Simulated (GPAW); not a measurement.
# Bands of TlBr along high-symmetry lines

TlBr (space group Fm3̄m, No. 225), with a = 6.684 Å. These bands were computed with LDA in GPAW (a plane-wave cutoff of 450 eV). Dots are the computed points. Zero is the top of the valence band.

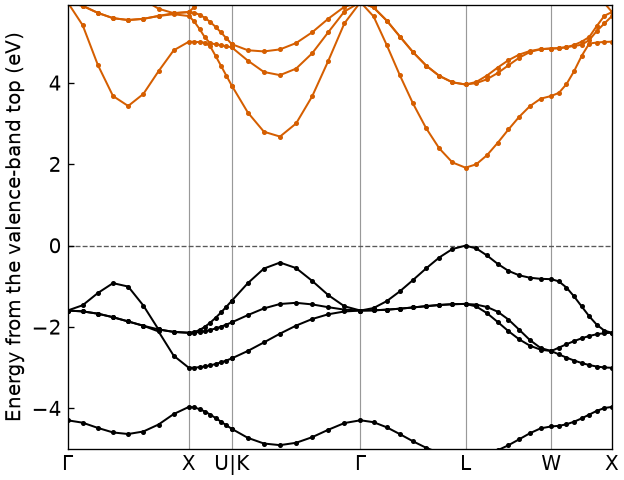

Both band edges lie at L on this path. The gap is 1.92 eV and direct on this path, to within 0.01 eV. The top valence bands (3 of them) reach down to −3.0 eV. LDA as a rule gives too small a gap, so the measured one is probably larger. Spin–orbit coupling is left out; with Tl in the crystal it would split and shift some of these bands, gaps included. TlBr normally takes another structure (Pm3̄m).

Measured cost of this study's runs, whether or not they are used above (GPAW, LDA, TlBr, 2 atoms, cutoff 450 eV), all on 4 MPI ranks of Arm Neoverse V1, shared host:

| run | k-mesh | wall time |
| --- | --- | --- |
| SCF | 6×6×6 | 5.3 s |
| bands | – | 10 s |

Each time is that of one step. Some steps read the files of earlier runs, which need not all be listed here.
